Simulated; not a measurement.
# RuNH (singlet): inputs that go wrong

4 inputs are run for RuNH (singlet) as typed; the log has to tell whether the result can be used and what must change.

The runs use an electronic-structure code, Gaussian basis; the settings change from run to run.

11 further runs of the same task are left out: 5 that didn't finish, 6 set aside as unsound or not needed.

### Step 1. What is computed

The geometry is a PBE0/def2-TZVP stationary point (not a proven minimum). No spin-orbit coupling is included. Elements past krypton take def2 core potentials.

3 atoms, charge 0, spin multiplicity 1.

Atoms are counted from 1 here; the program's logs count them from 0.

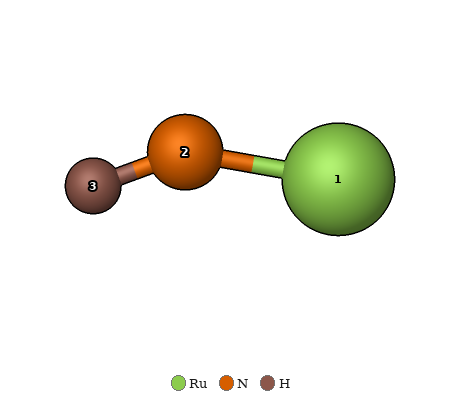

The structure; ruthenium green, nitrogen orange, hydrogen brown; atoms are numbered from 1 in the order of the file.

### Step 2. Try 1

in.yaml reads:

```yaml
crystal:
  periodic: [false, false, false]
  atoms:
    - {symbol: Ru, position_ang: [0.000000, -0.096028, 1.397129]}
    - {symbol: N, position_ang: [0.000000, -0.186431, -0.239279]}
    - {symbol: H, position_ang: [0.000000, 0.282460, -1.157849]}
basis:
  gaussian: {orbitals: def2-SVP}
magnetization: {spin_polarized: false, initial_magnetization: 6}
correlation: {method: bccd, electrons: valence}
scf: {lower_state_search: off}
```

Command:

```console
dft run in.yaml --threads 1 --pin off --events-out ev --progress --plain --max-ram 2393MiB
```

Output, cut to the lines that bear on the results:

```text
Functional definition: HF
  name "HF"
  cite "Fock, Z. Phys. 61, 126 (1930) doi:10.1007/BF01340294"
  parent pbe
[...]
529 factors; integrals over basis functions are off by at most 1.1e-3 eV
[...]
mean field -4052.96338214 eV, -148.9436570964 hartree, gradient 2.5e-6 eV, S^2 12.000000; 0 other end points of the search recorded, 0 dependent functions left out
1 core orbitals not correlated: weight in the atoms' cores, before any rotation towards them, 1.000 or more for the frozen orbitals, at most 0.000 for the correlated occupied ones
reference -4052.96338214 eV, -148.9436570964 hartree; 14, 8 occupied and 35, 41 virtual orbitals, 529 factors
second order -13.19387894 eV of doubles, -0.18770183 eV of singles
cycle   1  -12.48998757 eV  change    9.0e-1 eV  update   1.2e-1
[...]
cycle  13  -12.96137267 eV  change    1.2e-6 eV  update   2.2e-5
Total energy: -4065.92475481 eV, -149.4199787564 hartree
Checks for a lower state left out: stability, starts, cluster_reference, orbital_swaps, neighbouring_geometries, increment
```

It took 6.5 s on 1 thread of AMD EPYC, shared host.

What is wrong: The run converged, which proves nothing about the input. Far too many unpaired electrons are asked for. Its energy belongs to the state of multiplicity 7, not to the singlet that was meant. Fix: set initial_magnetization to that of the wanted state.

### Step 3. Try 2

in.yaml reads:

```yaml
crystal:
  periodic: [false, false, false]
  atoms:
    - {symbol: Ru, position_ang: [0.000000, -0.096028, 1.397129]}
    - {symbol: N, position_ang: [0.000000, -0.186431, -0.239279]}
    - {symbol: H, position_ang: [0.000000, 0.282460, -1.157849]}
basis:
  gaussian: {orbitals: def2-SVP}
correlation: {method: fic_mrcisd_q, electrons: all, active_space: {window: {electrons: 2, orbitals: 1}}}
```

Launched as before.

Output, cut to the lines that bear on the results:

```text
Functional definition: HF
  name "HF"
  cite "Fock, Z. Phys. 61, 126 (1930) doi:10.1007/BF01340294"
  parent pbe
[...]
529 factors; integrals over basis functions are off by at most 1.1e-3 eV
[...]
mean field -4051.90905152 eV, -148.9049111608 hartree, gradient 6.2e-6 eV, S^2 0.000000; 9 other end points of the search recorded, 0 dependent functions left out; unrestricted orbitals would lower it
reference -4051.90905152 eV, -148.9049111608 hartree; 12, 12 occupied and 38, 38 virtual orbitals, 529 factors
state -4051.90905152 eV, -148.9049111608 hartree
contracted CI cycle   1: correlation 0.00000000 eV, 0.0000000000 hartree, residual 4.07e1 eV
contracted CI cycle   2: correlation -12.40550216 eV, -0.4558937957 hartree, residual 8.13e0 eV
contracted CI cycle   3: correlation -13.10749809 eV, -0.4816916701 hartree, residual 1.94e0 eV
contracted CI cycle   4: correlation -13.15324278 eV, -0.4833727565 hartree, residual 5.85e-1 eV
contracted CI cycle   5: correlation -13.15881243 eV, -0.4835774374 hartree, residual 2.33e-1 eV
contracted CI cycle   6: correlation -13.15948874 eV, -0.4836022915 hartree, residual 6.36e-2 eV
contracted CI cycle   7: correlation -13.15954456 eV, -0.4836043429 hartree, residual 2.06e-2 eV
contracted CI cycle   8: correlation -13.15955117 eV, -0.4836045858 hartree, residual 7.77e-3 eV
contracted CI cycle   9: correlation -13.15955217 eV, -0.4836046223 hartree, residual 3.03e-3 eV
contracted CI cycle  10: correlation -13.15955231 eV, -0.4836046277 hartree, residual 1.14e-3 eV
state -4051.90905152 eV, -148.9049111608 hartree; corrected -4067.01077384 eV, -149.4598892197 hartree
WARN: 1 active orbitals are nearly empty or full. The corrections depend on them more than the energy does, and are more stable in an active space without them
Total energy: -4067.01077384 eV, -149.4598892197 hartree
```

Run time: 11 s. Hardware: 1 thread of AMD EPYC, shared host.

The program accepted this input and the run converged. From the report: 1 determinant; active occupations 2.00. The report marks this result as in doubt.

### Step 4. Try 3

in.yaml reads:

```yaml
crystal:
  periodic: [false, false, false]
  atoms:
    - {symbol: Ru, position_ang: [0.000000, -0.096028, 1.397129]}
    - {symbol: N, position_ang: [0.000000, -0.186431, -0.239279]}
    - {symbol: H, position_ang: [0.000000, 0.282460, -1.157849]}
basis:
  gaussian: {orbitals: def2-SVP}
magnetization: {spin_polarized: false}
correlation: {method: mp4, electrons: outside_noble_gas}
```

The command is unchanged.

Output:

```text
Error: YAML parse error: error: line 10 column 23: unknown variant `mp4`, expected one of mp2, rpa, ccsd, ccsd_t, bccd, bccd_t, ccsdt, ccsdt_q, ccsdt_q_b, ccsdtq, fci, sc_nevpt2, fic_nevpt4_sd, fic_mrcisd_q, fic_mrcisd_q_relaxed
  --> <input>:10:23
   |
 8 |   gaussian: {orbitals: def2-SVP}
 9 | magnetization: {spin_polarized: false}
10 | correlation: {method: mp4, electrons: outside_noble_gas}
   |                       ^ unknown variant `mp4`, expected one of mp2, rpa, ccsd, ccsd_t, bccd, bccd_t, ccsdt, ccsdt_q, ccsdt_q_b, ccsdtq, fci, sc_nevpt2, fic_nevpt4_sd, fic_mrcisd_q, fic_mrcisd_q_relaxed
```

It took 0.06 s on 1 thread of AMD EPYC, shared host.

What is wrong: The run was refused. The method's name isn't one that the program knows. Fix: name one from the list in the message.

[end of part 1 of 2]
